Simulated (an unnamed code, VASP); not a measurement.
## SmS in two plane-wave programs

Aim: how closely do two programs agree when they are given the same cell, functional and k mesh?

Calculated with the unnamed code; plane waves, with VASP 6.6.1 beside it; zone-centre phonons at PBEsol with D3(BJ), DFT+U.

In doubt: a part-filled 4f shell, where there is one, can sit in one of many states, so energies may not be the lowest and differences between runs may mislead; derivatives with an open 4f shell can jump between states, which bears on forces and vibrations.

## (1) Starting point

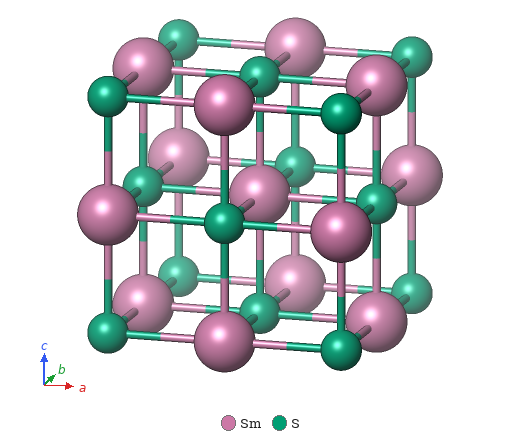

The cell as given, slightly off an axis (samarium pink, sulfur teal). This picture shows the conventional cell, with its axes. Some periodic images of atoms are drawn too.

## (2) VASP: zone-centre phonons, PBEsol with D3(BJ), DFT+U

Second derivatives magnify differences that forces hide, and they need a tight electronic threshold.

Lines of VASP's logs that name or quote its potential files are left out.

INCAR reads:

```
SYSTEM = SmS
PREC = Accurate
ENCUT = 450
EDIFF = 1E-08
NELM = 150
ISMEAR = 0
SIGMA = 0.05
LREAL = .FALSE.
ALGO = Normal
GGA = PS
IVDW = 12
NBANDS = 21
ISPIN = 2
MAGMOM = 5 0
LDAU = .TRUE.
LDAUTYPE = 2
LDAUL = 3 -1
LDAUU = 6 0
LDAUJ = 0 0
LDAUPRINT = 1
LASPH = .TRUE.
LMAXMIX = 6
AMIX = 0.2
BMIX = 1E-04
AMIX_MAG = 0.8
BMIX_MAG = 1E-04
LORBIT = 11
LWAVE = .FALSE.
LCHARG = .FALSE.
KPAR = 4
IBRION = 6
NFREE = 2
POTIM = 0.015
NSW = 1
ISIF = 2
```

POSCAR reads:

```
SmS
1.0
    0.0000000000      2.8923744132      2.8923744132
    2.8923744132      0.0000000000      2.8923744132
    2.8923744132      2.8923744132      0.0000000000
Sm S
1 1
Direct
    0.5000000000      0.5000000000      0.5000000000
    0.0000000000      0.0000000000      0.0000000000
```

KPOINTS reads:

```
Automatic mesh
0
Gamma
10 10 10
0 0 0
```

PAW data sets: Sm and S (PBE family, release 64).

On the command line:

```
mpirun -np 4 vasp_std
```

Numbers of over 12 decimals in the logs are rounded to 6 here.

The log of the run:

```text
[banner, memory and clock lines left out]
running    4 mpi-ranks, on    1 nodes
 distrk:  each k-point on    1 cores,    4 groups
 distr:  one band on    1 cores,    1 groups

 POSCAR found type information on POSCAR SmS
 POSCAR found :  2 types and       2 ions
|                                                                             |
|               ----> ADVICE to this user running VASP <----                  |
|                                                                             |
|     You enforced a specific xc type in the INCAR file but a different       |
|     [... a line on the potential file left out ...]
|     I HOPE YOU KNOW WHAT YOU ARE DOING!                                     |
|                                                                             |

 LDA part: xc-table for (Slater+PW92), standard interpolation
 POSCAR, INCAR and KPOINTS ok, starting setup
 FFT: planning ... GRIDC
 FFT: planning ... GRID_SOFT
 FFT: planning ... GRID
 WAVECAR not read
 entering main loop
       N       E                     dE             d eps       ncg     rms          rms(c)
DAV:   1     0.131956115137E+03    0.13196E+03   -0.73140E+03  5315   0.351E+03
DAV:   2     0.902937085527E+01   -0.12293E+03   -0.11054E+03  5250   0.332E+02
DAV:   3    -0.767160518263E+01   -0.16701E+02   -0.16349E+02  6510   0.102E+02
DAV:   4    -0.984051165611E+01   -0.21689E+01   -0.21127E+01  7471   0.254E+01
DAV:   5    -0.994808283415E+01   -0.10757E+00   -0.10736E+00  6498   0.642E+00    0.321E+01
DAV:   6    -0.152310245619E+02   -0.52829E+01   -0.69015E+00  6568   0.360E+01    0.224E+01
DAV:   7    -0.153027607879E+02   -0.71736E-01   -0.17472E+00  5464   0.257E+01    0.149E+01
DAV:   8    -0.164959438667E+02   -0.11932E+01   -0.46036E+00  7306   0.207E+01    0.109E+01
DAV:   9    -0.169501088860E+02   -0.45417E+00   -0.11969E-01  6945   0.631E+00    0.725E+00
DAV:  10    -0.172176248263E+02   -0.26752E+00   -0.38071E-02  7094   0.315E+00    0.405E+00
DAV:  11    -0.172350875102E+02   -0.17463E-01   -0.54609E-02  6043   0.470E+00    0.200E+00
DAV:  12    -0.172575661129E+02   -0.22479E-01   -0.16117E-02  7103   0.220E+00    0.711E-01
DAV:  13    -0.172644189466E+02   -0.68528E-02   -0.48371E-03  6628   0.137E+00    0.436E-01
DAV:  14    -0.172657041861E+02   -0.12852E-02   -0.54066E-04  6976   0.452E-01    0.282E-01
[...]
DAV:  18    -0.172678737402E+02   -0.82495E-05   -0.34954E-06  7485   0.143E-02    0.325E-02
DAV:  19    -0.172678795362E+02   -0.57960E-05   -0.14985E-06  7062   0.218E-02    0.197E-02
DAV:  20    -0.172678803972E+02   -0.86107E-06   -0.48627E-07  7425   0.116E-02    0.657E-03
DAV:  21    -0.172678801757E+02    0.22148E-06   -0.93121E-08  6836   0.418E-03    0.539E-03
DAV:  22    -0.172678802892E+02   -0.11341E-06   -0.25311E-08  4654   0.291E-03    0.375E-03
DAV:  23    -0.172678803284E+02   -0.39199E-07   -0.10260E-08  3822   0.154E-03    0.175E-03
DAV:  24    -0.172678803622E+02   -0.33872E-07   -0.51401E-09  2947   0.108E-03    0.278E-04
DAV:  25    -0.172678803651E+02   -0.29108E-08   -0.14651E-09  2754   0.737E-04
   1 F= -.18041942E+02 E0= -.18041743E+02  d E =-.398529E-03  mag=     5.9941
[...]
2 F= -.18041480E+02 E0= -.18041279E+02  d E =-.401548E-03  mag=     5.9941
[...]
3 F= -.18041480E+02 E0= -.18041279E+02  d E =-.401556E-03  mag=     5.9941
[...]
4 F= -.18041483E+02 E0= -.18041282E+02  d E =-.401555E-03  mag=     5.9941
 Finite differences progress:
  Degree of freedom:   2/  2
  Displacement:        1/  2
  Total:               3/  4
 bond charge predicted
       N       E                     dE             d eps       ncg     rms          rms(c)
DAV:   1    -0.172626188312E+02    0.48014E-02   -0.61643E-01  8653   0.267E+00    0.254E-01
DAV:   2    -0.172676623993E+02   -0.50436E-02   -0.52596E-02 15057   0.189E+00    0.139E-01
DAV:   3    -0.172675493597E+02    0.11304E-03   -0.75686E-04 11750   0.134E-01    0.102E-01
DAV:   4    -0.172674166822E+02    0.13268E-03   -0.68488E-04 13461   0.147E-01    0.477E-02
DAV:   5    -0.172674223112E+02   -0.56290E-05   -0.12281E-04 12315   0.595E-02    0.375E-02
DAV:   6    -0.172674239061E+02   -0.15949E-05   -0.19355E-05 15819   0.298E-02    0.247E-02
DAV:   7    -0.172674199363E+02    0.39698E-05   -0.12572E-05 13643   0.229E-02    0.831E-03
DAV:   8    -0.172674202588E+02   -0.32249E-06   -0.29497E-06 12287   0.975E-03    0.568E-03
DAV:   9    -0.172674202563E+02    0.24061E-08   -0.40963E-07 15443   0.415E-03    0.388E-03
DAV:  10    -0.172674202671E+02   -0.10709E-07   -0.84546E-08 12180   0.179E-03    0.288E-03
DAV:  11    -0.172674202681E+02   -0.10727E-08   -0.62198E-09  7254   0.102E-03
   5 F= -.18041483E+02 E0= -.18041282E+02  d E =-.401559E-03  mag=     5.9941
 Finite differences progress:
  Degree of freedom:   2/  2
  Displacement:        2/  2
  Total:               4/  4
```

Parts of OUTCAR (step 2):

```text
ion  position               nearest neighbor table
   1  0.500  0.500  0.500-   2 2.89   2 2.89   2 2.89   2 2.89   2 2.89   2 2.89
   2  0.000  0.000  0.000-   1 2.89   1 2.89   1 2.89   1 2.89   1 2.89   1 2.89

  LATTYP: Found a face centered cubic cell.
 ALAT       =     5.7847488264

 Subroutine GETGRP returns: Found 48 space group operations
 (whereof 48 operations were pure point group operations)

The static configuration has the point symmetry O_h .

 Found     47 irreducible k-points:

   k-points           NKPTS =     47   k-points in BZ     NKDIM =     47   number of bands    NBANDS=     21

   dimension x,y,z NGX =    28 NGY =   28 NGZ =   28
   dimension x,y,z NGXF=    56 NGYF=   56 NGZF=   56

   ENCUT  =  450.0 eV  33.07 Ry    5.75 a.u.   7.08  7.08  7.08*2*pi/ulx,y,z

   NELECT =      22.0000    total number of electrons

 k-points in reciprocal lattice and weights: Automatic mesh
   0.00000000  0.00000000  0.00000000       0.001
   0.10000000  0.00000000  0.00000000       0.008
   0.20000000  0.00000000  0.00000000       0.008
   0.30000000  0.00000000  0.00000000       0.008
   0.40000000  0.00000000  0.00000000       0.008
   0.50000000  0.00000000  0.00000000       0.004
   0.10000000  0.10000000  0.00000000       0.006
   0.20000000  0.10000000  0.00000000       0.024
   0.30000000  0.10000000  0.00000000       0.024
[...]
-0.30000000  0.40000000  0.20000000       0.024
  -0.30000000  0.50000000  0.20000000       0.012

 Edisp (eV)   -0.77406

atom =   1  type =  1  l = 3

 onsite density matrix

spin component  1

  0.9534  0.0000 -0.0106  0.0000  0.0000  0.0000 -0.0000
  0.0000  0.0004  0.0000  0.0000  0.0000 -0.0000  0.0000
 -0.0106  0.0000  0.9589  0.0000 -0.0000 -0.0000 -0.0000
  0.0000  0.0000  0.0000  0.9452 -0.0000  0.0000  0.0000
  0.0000  0.0000 -0.0000 -0.0000  0.9589  0.0000  0.0106
  0.0000 -0.0000 -0.0000  0.0000  0.0000  0.9671 -0.0000
 -0.0000  0.0000 -0.0000  0.0000  0.0106 -0.0000  0.9534

spin component  2

  0.0026 -0.0000  0.0012 -0.0000 -0.0000 -0.0000  0.0000
 -0.0000  0.0000 -0.0000 -0.0000 -0.0000 -0.0000  0.0000
  0.0012 -0.0000  0.0020 -0.0000 -0.0000  0.0000 -0.0000
 -0.0000 -0.0000 -0.0000  0.0036  0.0000 -0.0000  0.0000
 -0.0000 -0.0000 -0.0000  0.0000  0.0020  0.0000 -0.0012
 -0.0000 -0.0000  0.0000 -0.0000  0.0000  0.0010 -0.0000
  0.0000  0.0000 -0.0000  0.0000 -0.0012 -0.0000  0.0026

 occupancies and eigenvectors

  o =  0.0000  v =  0.0000  0.0000  0.0000  0.0000  0.0000  0.0000  0.0000  0.0000  1.0000 -0.0000  0.0000  0.0000 -0.0000 -0.0000      0.0000  0.0000  0.0000  0.0000  0.0000  0.0000  0.0000  0.0000  0.0000  0.0000  0.0000  0.0000  0.0000  0.0000
  o =  0.0004  v = -0.0000 -1.0000 -0.0000 -0.0000 -0.0000  0.0000 -0.0000  0.0000  0.0000  0.0000  0.0000  0.0000  0.0000  0.0000      0.0000  0.0000  0.0000  0.0000  0.0000  0.0000  0.0000  0.0000  0.0000  0.0000  0.0000  0.0000  0.0000  0.0000
  o =  0.0010  v =  0.0000  0.0000  0.0000  0.0000  0.0000  0.0000  0.0000  0.0000  0.0000 -0.0000  0.0000 -0.7906 -0.0000 -0.6124      0.0000  0.0000  0.0000  0.0000  0.0000  0.0000  0.0000  0.0000  0.0000  0.0000  0.0000  0.0000  0.0000  0.0000
[...]
7       1.8044      1.00000
      8       1.8044      1.00000
      9       3.4397      1.00000
     10       3.4398      1.00000
     11       3.4398      1.00000
     12       4.4546      0.00000
     13       4.4546      0.00000
     14       4.4548      0.00000
     15       5.8457      0.00000
     16       5.8469      0.00000
    ...

 k-point     2 :       0.1000    0.0000    0.0000
  band No.  band energies     occupation
    ...
     10       3.4190      1.00000
     11       3.4405      1.00000
     12       4.2254      0.97893
     13       4.2820      0.66675
     14       4.2828      0.65805
     15       5.9243      0.00000
     16       6.0669      0.00000
     17       6.0670      0.00000
     18       6.7957      0.00000
     19       7.3089      0.00000
    ...

 k-point     3 :       0.2000    0.0000    0.0000
  band No.  band energies     occupation
    ...
     10       3.3726      1.00000
     11       3.4419      1.00000
     12       3.9594      1.00000
     13       4.0345      1.00000
     14       4.0349      1.00000
     15       6.1009      0.00000
     16       6.6293      0.00000
     17       6.6293      0.00000
     18       7.9588      0.00000
     19       8.4013      0.00000
    ...

 k-point     4 :       0.3000    0.0000    0.0000
  band No.  band energies     occupation
    ...
     10       3.3272      1.00000
     11       3.4437      1.00000
     12       3.8079      1.00000
     13       3.8813      1.00000
     14       3.8814      1.00000
     15       6.5076      0.00000
     16       7.4502      0.00000
     17       7.4502      0.00000
     18       9.0222      0.00000
     19       9.3209      0.00000
    ...

 k-point     5 :       0.4000    0.0000    0.0000
  band No.  band energies     occupation
    ...
     10       3.2975      1.00000
     11       3.4453      1.00000
     12       3.7385      1.00000
     13       3.8073      1.00000
     14       3.8074      1.00000
     15       7.1843      0.00000
     16       8.3851      0.00000
     17       8.3853      0.00000
     18       9.0379      0.00000
     19       9.5218      0.00000
    ...

 k-point     6 :       0.5000    0.0000    0.0000
  band No.  band energies     occupation
    ...
     10       3.2872      1.00000
     11       3.4458      1.00000
     12       3.7194      1.00000
     13       3.7856      1.00000
     14       3.7857      1.00000
     15       7.8563      0.00000
     16       8.4506      0.00000
     17       8.9161      0.00000
     18       8.9162      0.00000
     19       9.5674      0.00000
    ...

 spin component 2
 k-point     1 :       0.0000    0.0000    0.0000
  band No.  band energies     occupation
    ...
      4     -11.9846      1.00000
      5      -8.8126      1.00000
      6       2.2920      1.00000
      7       2.2920      1.00000
      8       2.2921      1.00000
      9       6.4628      0.00000
     10       6.4634      0.00000
     11       6.4634      0.00000
     12       6.7369      0.00000
     13       7.6216      0.00000
    ...

 Edisp (eV)   -0.77406

  Total       0.00619    -0.00035    -0.00035     0.00000     0.00000     0.00000
  in kB       0.20491    -0.01167    -0.01167     0.00000     0.00000     0.00000
  external pressure =        0.06 kB  Pullay stress =        0.00 kB

  energy-cutoff  :      450.00
  volume of cell :       48.39
      direct lattice vectors                 reciprocal lattice vectors
     0.000000000  2.892374413  2.892374413    -0.172868353  0.172868353  0.172868353
     2.892374413  0.000000000  2.892374413     0.172868353 -0.172868353  0.172868353
     2.892374413  2.892374413  0.000000000     0.172868353  0.172868353 -0.172868353

 POSITION                                       TOTAL-FORCE (eV/Angst)
 -----------------------------------------------------------------------------------
      2.89237      2.89237      2.89237        -0.061345      0.000000      0.000000
     -0.01500      0.00000      0.00000         0.061345      0.000000      0.000000
 -----------------------------------------------------------------------------------
    total drift:                               -0.000120     -0.000000     -0.000000

  FREE ENERGIE OF THE ION-ELECTRON SYSTEM (eV)
  ---------------------------------------------------
  free  energy   TOTEN  =       -18.0414828575 eV

  energy  without entropy=      -18.0410812986  energy(sigma->0) =      -18.04128208

 Eigenvectors and eigenvalues of the dynamical matrix
 ----------------------------------------------------

   1 f  =    6.148779 THz    38.633919 2PiTHz  205.101198 cm-1    25.429296 meV
             X         Y         Z           dx          dy          dz
      2.892374  2.892374  2.892374     0.000000    0.419297   -0.000000
      0.000000  0.000000  0.000000     0.000000   -0.907849   -0.000000

   2 f  =    6.148779 THz    38.633919 2PiTHz  205.101198 cm-1    25.429296 meV
             X         Y         Z           dx          dy          dz
      2.892374  2.892374  2.892374     0.000000    0.000000   -0.419297
      0.000000  0.000000  0.000000     0.000000    0.000000    0.907849

   3 f  =    6.148779 THz    38.633919 2PiTHz  205.101198 cm-1    25.429296 meV
             X         Y         Z           dx          dy          dz
      2.892374  2.892374  2.892374     0.419297    0.000000    0.000000
      0.000000  0.000000  0.000000    -0.907849    0.000000    0.000000

   4 f/i=    0.000281 THz     0.001768 2PiTHz    0.009384 cm-1     0.001163 meV
             X         Y         Z           dx          dy          dz
      2.892374  2.892374  2.892374    -0.006118    0.067741    0.905297
      0.000000  0.000000  0.000000    -0.002826    0.031287    0.418119

   5 f/i=    0.000281 THz     0.001768 2PiTHz    0.009384 cm-1     0.001163 meV
             X         Y         Z           dx          dy          dz
      2.892374  2.892374  2.892374    -0.855557    0.302334   -0.028405
      0.000000  0.000000  0.000000    -0.395146    0.139635   -0.013119

   6 f/i=    0.000281 THz     0.001768 2PiTHz    0.009384 cm-1     0.001163 meV
             X         Y         Z           dx          dy          dz
      2.892374  2.892374  2.892374     0.303604    0.853344   -0.061801
      0.000000  0.000000  0.000000     0.140222    0.394124   -0.028543

 ELASTIC MODULI CONTR FROM IONIC RELAXATION (kBar)
 Direction    XX          YY          ZZ          XY          YZ          ZX
 --------------------------------------------------------------------------------
 XX           0.0000      0.0000      0.0000      0.0000      0.0000      0.0000
 YY           0.0000      0.0000      0.0000      0.0000      0.0000      0.0000
 ZZ           0.0000      0.0000      0.0000      0.0000      0.0000      0.0000
 XY           0.0000      0.0000      0.0000      0.0000      0.0000      0.0000
 YZ           0.0000      0.0000      0.0000      0.0000      0.0000      0.0000
 ZX           0.0000      0.0000      0.0000      0.0000      0.0000      0.0000
 --------------------------------------------------------------------------------

 total charge
# of ion       s       p       d       f       tot
--------------------------------------------------
    1        2.023   5.680   0.323   5.742  13.768
    2        1.315   2.443   0.000   0.000   3.758
--------------------------------------------------
tot          3.338   8.123   0.323   5.742  17.526

 magnetization (x)
# of ion       s       p       d       f       tot
--------------------------------------------------
    1       -0.017  -0.087   0.071   5.716   5.684
    2       -0.008  -0.070   0.000   0.000  -0.078
--------------------------------------------------
tot         -0.025  -0.157   0.071   5.716   5.606

[... 5 further parts left out ...]
```

(Continued in part 2 of 2.)

[Lines on the potential files, build, host, timing and source positions are cut from VASP's logs without a mark.]

[Logs are printed without paths, hosts, clocks, repeated set-up lines and the standing remarks that a program may print on its own settings, such as how far it seeks lower states.]

[Hosts, paths, dates, database ids (printed as entryN), source tags and the programs' standing remarks are cut or masked in the printed files.]
